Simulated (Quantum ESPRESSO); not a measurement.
# CrSe2: a ladder in the plane-wave cutoff

Aim: see how far moments and order energies of CrSe2 move with the plane-wave cutoff, and what each rung costs.

Method: PBE; plane waves with GBRV 1.5 PBE potentials, no spin-orbit coupling (settings of the first rung), in Quantum ESPRESSO 7.5.

## (1) The structure

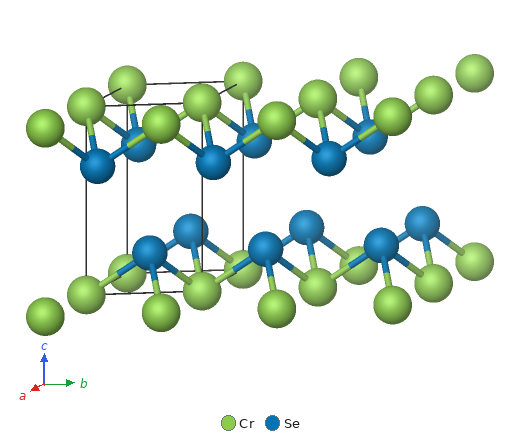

The starting structure, seen slightly off an axis (chromium green, selenium blue). 2×3×1 cells are drawn. Bonds to atoms that aren't drawn are left out. Some periodic images of atoms are drawn too.

Coordinates:

```cif
data_structure
_symmetry_space_group_name_H-M 'P 1'
_symmetry_Int_Tables_number 1
_cell_length_a 3.5281
_cell_length_b 3.5281
_cell_length_c 5.7730
_cell_angle_alpha 90.000
_cell_angle_beta 90.000
_cell_angle_gamma 120.000
_cell_volume 62.23
loop_
_atom_site_label
_atom_site_type_symbol
_atom_site_fract_x
_atom_site_fract_y
_atom_site_fract_z
_atom_site_occupancy
Cr1 Cr 0.00000 0.00000 0.00000 1
Se2 Se 0.66667 0.33333 0.75285 1
Se3 Se 0.33333 0.66667 0.24715 1
```

The cell comes from Materials Project 2023-11-01, a database of computed structures, and need not be the stable phase.

## (2) Rung 1, start ferro +

File pw.in:

```
&CONTROL
  calculation = 'scf'
  prefix = 'pwscf'
  outdir = './tmp'
  pseudo_dir = './pseudo'
  disk_io = 'nowf'
/
&SYSTEM
  ibrav = 0
  celldm(1) = 8
  nat = 3
  ntyp = 2
  ecutwfc = 18
  ecutrho = 126
  nbnd = 22
  occupations = 'smearing'
  smearing = 'fd'
  degauss = 0.00734986
  nspin = 2
  starting_magnetization(1) = 0.2143
  starting_magnetization(2) = 0
/
&ELECTRONS
  conv_thr = 6d-09
  electron_maxstep = 150
  mixing_beta = 0.3
/
ATOMIC_SPECIES
Cr     51.9961 cr_pbe_v1.5.uspp.F.UPF
Se     78.9710 se_pbe_v1.uspp.F.UPF
CELL_PARAMETERS alat
   0.8333847648077    0.0000000000000    0.0000000000000
  -0.4166923824039    0.7217323774408    0.0000000000000
   0.0000000000000    0.0000000000000    1.3636799600999
ATOMIC_POSITIONS crystal
Cr      0.0000000000    0.0000000000    0.0000000000
Se      0.6666666700    0.3333333300    0.7528510100
Se      0.3333333300    0.6666666700    0.2471489900
K_POINTS automatic
8 8 4 0 0 0
```

Command:

```console
OMP_NUM_THREADS=1 mpirun -n 2 pw.x -nk 2 -in pw.in > pw.out
```

The log of the run:

```text
Program PWSCF v.7.5 starts

     Message from routine setup:
     using ibrav=0 with symmetry is DISCOURAGED, use correct ibrav instead

     K-points division:     npool     =       2
     Subspace diagonalization in iterative solution of the eigenvalue problem:

     bravais-lattice index     =            0
     lattice parameter (alat)  =       8.0000  a.u.
     unit-cell volume          =     419.9564 (a.u.)^3
     number of atoms/cell      =            3
     number of atomic types    =            2
     number of electrons       =        26.00
     number of Kohn-Sham states=           22
     kinetic-energy cutoff     =      18.0000  Ry
     charge density cutoff     =     126.0000  Ry
     scf convergence threshold =      6.0E-09
     mixing beta               =       0.3000
     number of iterations used =            8  plain     mixing
     Exchange-correlation= SLA  PW   PBE  PBE
                           (   1   4   3   4   0   0   0)

     celldm(1)=   8.000000  celldm(2)=   0.000000  celldm(3)=   0.000000
     celldm(4)=   0.000000  celldm(5)=   0.000000  celldm(6)=   0.000000

     crystal axes: (cart. coord. in units of alat)
               a(1) = (   0.833385   0.000000   0.000000 )
               a(2) = (  -0.416692   0.721732   0.000000 )
               a(3) = (   0.000000   0.000000   1.363680 )

     reciprocal axes: (cart. coord. in units 2 pi/alat)
               b(1) = (  1.199926  0.692778 -0.000000 )
               b(2) = (  0.000000  1.385555  0.000000 )
               b(3) = (  0.000000 -0.000000  0.733310 )

     PseudoPot. # 1 for Cr read from file:
     cr_pbe_v1.5.uspp.F.UPF
     Pseudo is Ultrasoft + core correction, Zval = 14.0

     PseudoPot. # 2 for Se read from file:
     se_pbe_v1.uspp.F.UPF
     Pseudo is Ultrasoft + core correction, Zval =  6.0

     atomic species   valence    mass     pseudopotential
     Cr               14.00    51.99610     Cr( 1.00)
     Se                6.00    78.97100     Se( 1.00)

     Starting magnetic structure
     atomic species   magnetization
     Cr              0.214
     Se              0.000

     12 Sym. Ops., with inversion, found

   Cartesian axes

     site n.     atom                  positions (alat units)
         1        Cr     tau(   1) = (   0.0000000   0.0000000   0.0000000  )
         2        Se     tau(   2) = (   0.4166924   0.2405775   1.0266478  )
         3        Se     tau(   3) = (  -0.0000000   0.4811549   0.3370321  )

     number of k points=    35  Fermi-Dirac smearing, width (Ry)=  0.0073
                       cart. coord. in units 2pi/alat
        k(    1) = (   0.0000000   0.0000000   0.0000000), wk =   0.0039062
        k(    2) = (   0.0000000   0.0000000   0.1833275), wk =   0.0078125
        k(    3) = (   0.0000000   0.0000000  -0.3666549), wk =   0.0039062
        k(    4) = (   0.0000000   0.1731944   0.0000000), wk =   0.0234375
        k(    5) = (   0.0000000   0.1731944   0.1833275), wk =   0.0234375
        [... 30 further k-points ...]

     Dense  grid:     9957 G-vectors     FFT dimensions: (  24,  24,  40)

     Smooth grid:     4271 G-vectors     FFT dimensions: (  18,  18,  30)

     Check: negative core charge=   -0.000062
     Generating pointlists ...
     new r_m :   0.2423 (alat units)  1.9386 (a.u.) for type    1
     new r_m :   0.2423 (alat units)  1.9386 (a.u.) for type    2

     Initial potential from superposition of free atoms

     starting charge      24.9998, renormalised to      26.0000

     negative rho (up, down):  3.458E-03 2.228E-03
     Starting wfcs are   18 randomized atomic wfcs +    4 random wfcs

     Self-consistent Calculation

     iteration #  1     ecut=    18.00 Ry     beta= 0.30
     Davidson diagonalization with overlap
     ethr =  1.00E-02,  avg # of iterations =  4.7

     negative rho (up, down):  3.850E-03 3.642E-03

     total energy              =    -260.56717051 Ry
     estimated scf accuracy    <       2.91221474 Ry

     total magnetization       =     1.64 Bohr mag/cell
     absolute magnetization    =     1.77 Bohr mag/cell

     iteration #  2     ecut=    18.00 Ry     beta= 0.30
     Davidson diagonalization with overlap
     ethr =  1.00E-02,  avg # of iterations =  2.0

     negative rho (up, down):  3.199E-03 3.577E-03

     total energy              =    -260.35287135 Ry
     estimated scf accuracy    <       8.59060138 Ry

     total magnetization       =     1.20 Bohr mag/cell
     absolute magnetization    =     1.32 Bohr mag/cell

     [... further iterations left out ...]

     iteration # 14     ecut=    18.00 Ry     beta= 0.30
     Davidson diagonalization with overlap
     ethr =  4.68E-10,  avg # of iterations =  2.0

     negative rho (up, down):  1.238E-03 6.548E-03

     total energy              =    -261.26608917 Ry
     estimated scf accuracy    <       0.00000002 Ry

     total magnetization       =     2.18 Bohr mag/cell
     absolute magnetization    =     3.04 Bohr mag/cell

     iteration # 15     ecut=    18.00 Ry     beta= 0.30
     Davidson diagonalization with overlap
     ethr =  8.05E-11,  avg # of iterations =  2.0

     negative rho (up, down):  1.229E-03 6.545E-03

     Magnetic moment per site  (integrated on atomic sphere of radius R)
     atom   1 (R=0.242)  charge= 12.1285  magn=  2.3902
     atom   2 (R=0.242)  charge=  3.6837  magn= -0.1543
     atom   3 (R=0.242)  charge=  3.6837  magn= -0.1543

     End of self-consistent calculation

     [... lines left out ...]
     the Fermi energy is     7.9279 ev

!    total energy              =    -261.26609546 Ry
     estimated scf accuracy    <          2.7E-10 Ry
     smearing contrib. (-TS)   =      -0.00562268 Ry
     internal energy E=F+TS    =    -261.26047278 Ry

     The total energy is F=E-TS. E is the sum of the following terms:
     one-electron contribution =    -137.80251114 Ry
     hartree contribution      =      77.51994644 Ry
     xc contribution           =     -81.46967414 Ry
     ewald contribution        =    -119.50823394 Ry

     total magnetization       =     2.18 Bohr mag/cell
     absolute magnetization    =     3.04 Bohr mag/cell

     convergence has been achieved in  15 iterations

=------------------------------------------------------------------------------=
   JOB DONE.
=------------------------------------------------------------------------------=
```

Wall time 8.5 s (2 MPI ranks of INTEL XEON PLATINUM 8581C at 2.10GHz (Emerald Rapids), shared host); peak memory 0.16 GiB.

Spin moment in the atom's sphere by atom:

```csv
atom,spin moment in the atom's sphere (μB)
Cr1,2.39
Se2,-0.15
Se3,-0.15
```

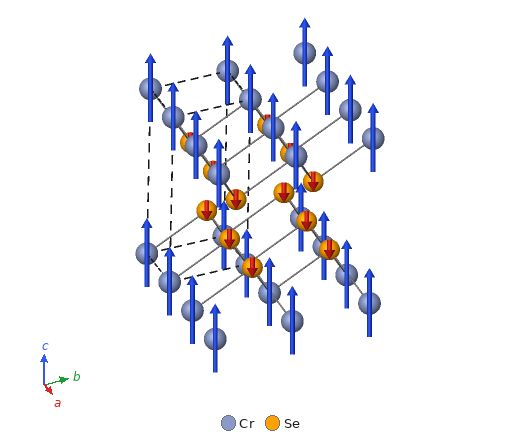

Spin moment in the atom's sphere as arrows, the longest 2.39 μB. Up and down stand for the sign. Arrows give size and sign along the axis of quantisation, drawn up and down the page. Each arrow also spans its atom, so small moments look longer than they are. The two directions have two colours. Bonds to atoms that aren't drawn are left out. 3×2×1 cells are drawn. Some periodic images of atoms are drawn too.

This step gave:

```yaml
magnetization: 2.177 μB
final_state: ferromagnetic
```

## (3) Rung 1, start antiferro q=(0,1/2,1/2) +-

The wavevector q is in fractions of the reciprocal vectors of the crystal's primitive cell, as the cells of these inputs are built from it; moments change sign between cells as cos(2π q·R).

File pw.in:

```
&CONTROL
  calculation = 'scf'
  prefix = 'pwscf'
  outdir = './tmp'
  pseudo_dir = './pseudo'
  disk_io = 'nowf'
/
&SYSTEM
  ibrav = 0
  celldm(1) = 8
  nat = 6
  ntyp = 3
  ecutwfc = 18
  ecutrho = 126
  nbnd = 36
  occupations = 'smearing'
  smearing = 'fd'
  degauss = 0.00734986
  nspin = 2
  starting_magnetization(1) = 0.2143
  starting_magnetization(2) = -0.2143
  starting_magnetization(3) = 0
/
&ELECTRONS
  conv_thr = 1.2d-08
  electron_maxstep = 150
  mixing_beta = 0.3
/
ATOMIC_SPECIES
Cr1    51.9961 cr_pbe_v1.5.uspp.F.UPF
Cr2    51.9961 cr_pbe_v1.5.uspp.F.UPF
Se     78.9710 se_pbe_v1.uspp.F.UPF
CELL_PARAMETERS alat
   0.8333847648077    0.0000000000000    0.0000000000000
  -0.8333847648077    1.4434647548815    0.0000000000000
  -0.4166923824039    0.7217323774408    1.3636799600999
ATOMIC_POSITIONS crystal
Cr1     0.0000000000    0.0000000000    0.0000000000
Cr2     0.0000000000    0.5000000000    0.0000000000
Se      0.6666666700    0.7902411600    0.7528510100
Se      0.6666666700    0.2902411600    0.7528510100
Se      0.3333333300    0.2097588400    0.2471489900
Se      0.3333333300    0.7097588400    0.2471489900
K_POINTS automatic
8 4 4 0 0 0
```

The log of the run:

```text
     [... lines left out ...]
Program PWSCF v.7.5 starts
     [... lines left out ...]
     number of atoms/cell      =            6
     [... lines left out ...]
     number of electrons       =        52.00
     number of Kohn-Sham states=           36
     kinetic-energy cutoff     =      18.0000  Ry
     charge density cutoff     =     126.0000  Ry
     scf convergence threshold =      1.2E-08
     [... lines left out ...]
      4 Sym. Ops., with inversion, found
     [... lines left out ...]
     number of k points=    56  Fermi-Dirac smearing, width (Ry)=  0.0073
     [... lines left out ...]
     iteration # 17     ecut=    18.00 Ry     beta= 0.30
     [... lines left out ...]
     Magnetic moment per site  (integrated on atomic sphere of radius R)
     atom   1 (R=0.242)  charge= 12.1293  magn=  2.2591
     atom   2 (R=0.242)  charge= 12.1292  magn= -2.2591
     atom   3 (R=0.242)  charge=  3.6798  magn=  0.0170
     atom   4 (R=0.242)  charge=  3.6798  magn= -0.0170
     atom   5 (R=0.242)  charge=  3.6798  magn=  0.0170
     atom   6 (R=0.242)  charge=  3.6798  magn= -0.0170
     [... lines left out ...]
     the Fermi energy is     7.8789 ev
!    total energy              =    -522.53897366 Ry
     estimated scf accuracy    <       0.00000001 Ry
     smearing contrib. (-TS)   =      -0.01142253 Ry
     [... lines left out ...]
     total magnetization       =    -0.00 Bohr mag/cell
     absolute magnetization    =     5.33 Bohr mag/cell
     convergence has been achieved in  17 iterations
```

Run time: 44 s. Hardware: 2 MPI ranks; peak memory 0.27 GiB; 88 s of CPU time.

Spin moment in the atom's sphere by atom:

```csv
atom,spin moment in the atom's sphere (μB)
Cr1,2.26
Cr2,-2.26
Se3,0.02
Se4,-0.02
Se5,0.02
Se6,-0.02
```

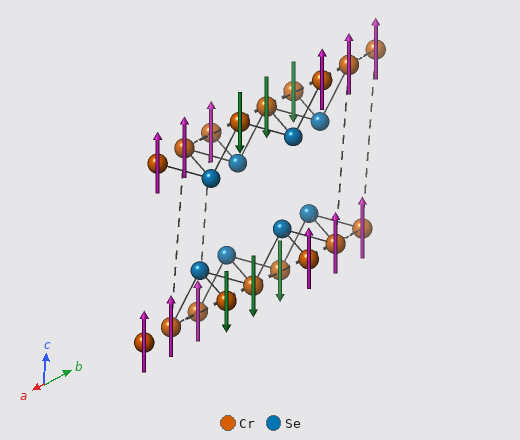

Spin moment in the atom's sphere as arrows, the longest 2.26 μB. Up and down stand for the sign. Arrows give size and sign along the axis of quantisation, drawn up and down the page. The two directions have two colours. Bonds to atoms that aren't drawn are left out. 2×1×1 cells are drawn. Some periodic images of atoms are drawn too.

Read from the output:

```
magnetization : 0 μB
final state   : antiferromagnetic
```

## (4) Rung 2, start ferro +

File pw.in:

```
&CONTROL
  calculation = 'scf'
  prefix = 'pwscf'
  outdir = './tmp'
  pseudo_dir = './pseudo'
  disk_io = 'nowf'
/
&SYSTEM
  ibrav = 0
  celldm(1) = 8
  nat = 3
  ntyp = 2
  ecutwfc = 24
  ecutrho = 168
  nbnd = 22
  occupations = 'smearing'
  smearing = 'fd'
  degauss = 0.00734986
  nspin = 2
  starting_magnetization(1) = 0.2143
  starting_magnetization(2) = 0
/
&ELECTRONS
  conv_thr = 6d-09
  electron_maxstep = 150
  mixing_beta = 0.3
/
ATOMIC_SPECIES
Cr     51.9961 cr_pbe_v1.5.uspp.F.UPF
Se     78.9710 se_pbe_v1.uspp.F.UPF
CELL_PARAMETERS alat
   0.8333847648077    0.0000000000000    0.0000000000000
  -0.4166923824039    0.7217323774408    0.0000000000000
   0.0000000000000    0.0000000000000    1.3636799600999
ATOMIC_POSITIONS crystal
Cr      0.0000000000    0.0000000000    0.0000000000
Se      0.6666666700    0.3333333300    0.7528510100
Se      0.3333333300    0.6666666700    0.2471489900
K_POINTS automatic
8 8 4 0 0 0
```

The log of the run:

```text
     [... lines left out ...]
Program PWSCF v.7.5 starts
     [... lines left out ...]
     number of atoms/cell      =            3
     [... lines left out ...]
     number of electrons       =        26.00
     number of Kohn-Sham states=           22
     kinetic-energy cutoff     =      24.0000  Ry
     charge density cutoff     =     168.0000  Ry
     scf convergence threshold =      6.0E-09
     [... lines left out ...]
     12 Sym. Ops., with inversion, found
     [... lines left out ...]
     number of k points=    35  Fermi-Dirac smearing, width (Ry)=  0.0073
     [... lines left out ...]
     iteration # 13     ecut=    24.00 Ry     beta= 0.30
     [... lines left out ...]
     Magnetic moment per site  (integrated on atomic sphere of radius R)
     atom   1 (R=0.242)  charge= 12.0875  magn=  2.4413
     atom   2 (R=0.242)  charge=  3.6780  magn= -0.1762
     atom   3 (R=0.242)  charge=  3.6780  magn= -0.1762
     [... lines left out ...]
     the Fermi energy is     7.8312 ev
!    total energy              =    -262.63108692 Ry
     estimated scf accuracy    <          1.1E-10 Ry
     smearing contrib. (-TS)   =      -0.00440269 Ry
     [... lines left out ...]
     total magnetization       =     2.21 Bohr mag/cell
     absolute magnetization    =     3.19 Bohr mag/cell
     convergence has been achieved in  13 iterations
```

It took 11 s on 2 MPI ranks; peak memory 0.19 GiB; 22 s of CPU time.

Read from the output:

```yaml
magnetization: 2.207 μB
final_state: ferromagnetic
largest_moment: 2.441 μB
```

## (5) Rung 2, start antiferro q=(0,1/2,1/2) +-

File pw.in:

```
&CONTROL
  calculation = 'scf'
  prefix = 'pwscf'
  outdir = './tmp'
  pseudo_dir = './pseudo'
  disk_io = 'nowf'
/
&SYSTEM
  ibrav = 0
  celldm(1) = 8
  nat = 6
  ntyp = 3
  ecutwfc = 24
  ecutrho = 168
  nbnd = 36
  occupations = 'smearing'
  smearing = 'fd'
  degauss = 0.00734986
  nspin = 2
  starting_magnetization(1) = 0.2143
  starting_magnetization(2) = -0.2143
  starting_magnetization(3) = 0
/
&ELECTRONS
  conv_thr = 1.2d-08
  electron_maxstep = 150
  mixing_beta = 0.3
/
ATOMIC_SPECIES
Cr1    51.9961 cr_pbe_v1.5.uspp.F.UPF
Cr2    51.9961 cr_pbe_v1.5.uspp.F.UPF
Se     78.9710 se_pbe_v1.uspp.F.UPF
CELL_PARAMETERS alat
   0.8333847648077    0.0000000000000    0.0000000000000
  -0.8333847648077    1.4434647548815    0.0000000000000
  -0.4166923824039    0.7217323774408    1.3636799600999
ATOMIC_POSITIONS crystal
Cr1     0.0000000000    0.0000000000    0.0000000000
Cr2     0.0000000000    0.5000000000    0.0000000000
Se      0.6666666700    0.7902411600    0.7528510100
Se      0.6666666700    0.2902411600    0.7528510100
Se      0.3333333300    0.2097588400    0.2471489900
Se      0.3333333300    0.7097588400    0.2471489900
K_POINTS automatic
8 4 4 0 0 0
```

The log of the run:

```text
     [... lines left out ...]
Program PWSCF v.7.5 starts
     [... lines left out ...]
     number of atoms/cell      =            6
     [... lines left out ...]
     number of electrons       =        52.00
     number of Kohn-Sham states=           36
     kinetic-energy cutoff     =      24.0000  Ry
     charge density cutoff     =     168.0000  Ry
     scf convergence threshold =      1.2E-08
     [... lines left out ...]
      4 Sym. Ops., with inversion, found
     [... lines left out ...]
     number of k points=    56  Fermi-Dirac smearing, width (Ry)=  0.0073
     [... lines left out ...]
     iteration # 14     ecut=    24.00 Ry     beta= 0.30
     [... lines left out ...]
     Magnetic moment per site  (integrated on atomic sphere of radius R)
     atom   1 (R=0.242)  charge= 12.0867  magn=  2.3314
     atom   2 (R=0.242)  charge= 12.0867  magn= -2.3314
     atom   3 (R=0.242)  charge=  3.6749  magn=  0.0268
     atom   4 (R=0.242)  charge=  3.6749  magn= -0.0268
     atom   5 (R=0.242)  charge=  3.6749  magn=  0.0268
     atom   6 (R=0.242)  charge=  3.6749  magn= -0.0268
     [... lines left out ...]
     the Fermi energy is     7.8376 ev
!    total energy              =    -525.25105415 Ry
     estimated scf accuracy    <          3.3E-09 Ry
     smearing contrib. (-TS)   =      -0.01023256 Ry
     [... lines left out ...]
     total magnetization       =     0.00 Bohr mag/cell
     absolute magnetization    =     5.56 Bohr mag/cell
     convergence has been achieved in  14 iterations
```

Run time: 72 s. Hardware: 2 MPI ranks; peak memory 0.35 GiB.

Read from the output:

```
magnetization  : 0 μB
final state    : antiferromagnetic
largest moment : 2.331 μB
```

## (6) Rung 3, start ferro +

File pw.in:

```
&CONTROL
  calculation = 'scf'
  prefix = 'pwscf'
  outdir = './tmp'
  pseudo_dir = './pseudo'
  disk_io = 'nowf'
/
&SYSTEM
  ibrav = 0
  celldm(1) = 8
  nat = 3
  ntyp = 2
  ecutwfc = 32
  ecutrho = 224
  nbnd = 22
  occupations = 'smearing'
  smearing = 'fd'
  degauss = 0.00734986
  nspin = 2
  starting_magnetization(1) = 0.2143
  starting_magnetization(2) = 0
/
&ELECTRONS
  conv_thr = 6d-09
  electron_maxstep = 150
  mixing_beta = 0.3
/
ATOMIC_SPECIES
Cr     51.9961 cr_pbe_v1.5.uspp.F.UPF
Se     78.9710 se_pbe_v1.uspp.F.UPF
CELL_PARAMETERS alat
   0.8333847648077    0.0000000000000    0.0000000000000
  -0.4166923824039    0.7217323774408    0.0000000000000
   0.0000000000000    0.0000000000000    1.3636799600999
ATOMIC_POSITIONS crystal
Cr      0.0000000000    0.0000000000    0.0000000000
Se      0.6666666700    0.3333333300    0.7528510100
Se      0.3333333300    0.6666666700    0.2471489900
K_POINTS automatic
8 8 4 0 0 0
```

The log of the run:

```text
     [... lines left out ...]
Program PWSCF v.7.5 starts
     [... lines left out ...]
     number of atoms/cell      =            3
     [... lines left out ...]
     number of electrons       =        26.00
     number of Kohn-Sham states=           22
     kinetic-energy cutoff     =      32.0000  Ry
     charge density cutoff     =     224.0000  Ry
     scf convergence threshold =      6.0E-09
     [... lines left out ...]
     12 Sym. Ops., with inversion, found
     [... lines left out ...]
     number of k points=    35  Fermi-Dirac smearing, width (Ry)=  0.0073
     [... lines left out ...]
     iteration # 12     ecut=    32.00 Ry     beta= 0.30
     [... lines left out ...]
     Magnetic moment per site  (integrated on atomic sphere of radius R)
     atom   1 (R=0.242)  charge= 12.0855  magn=  2.4233
     atom   2 (R=0.242)  charge=  3.6770  magn= -0.1741
     atom   3 (R=0.242)  charge=  3.6770  magn= -0.1741
     [... lines left out ...]
     the Fermi energy is     7.8467 ev
!    total energy              =    -262.79797656 Ry
     estimated scf accuracy    <          2.7E-09 Ry
     smearing contrib. (-TS)   =      -0.00443131 Ry
     [... lines left out ...]
     total magnetization       =     2.20 Bohr mag/cell
     absolute magnetization    =     3.17 Bohr mag/cell
     convergence has been achieved in  12 iterations
```

The job ended after 14 s (2 MPI ranks; peak memory 0.24 GiB; 28 s of CPU time).

Read from the output:

```yaml
magnetization: 2.196 μB
final_state: ferromagnetic
largest_moment: 2.423 μB
```

(Continued in part 2 of 2.)

[Logs and program files are shortened in this print: banners, set-up blocks, solver, clock and traceback lines can be left out without a mark of their own.]

[Logs are printed without paths, hosts, clocks, repeated set-up lines and the standing remarks that a program may print on its own settings, such as how far it seeks lower states.]

[Hosts, paths, dates, database ids (printed as entryN), source tags and the programs' standing remarks are cut or masked in the printed files.]

[Where a cell is said to come from a database of computed structures, the database is the Materials Project.]
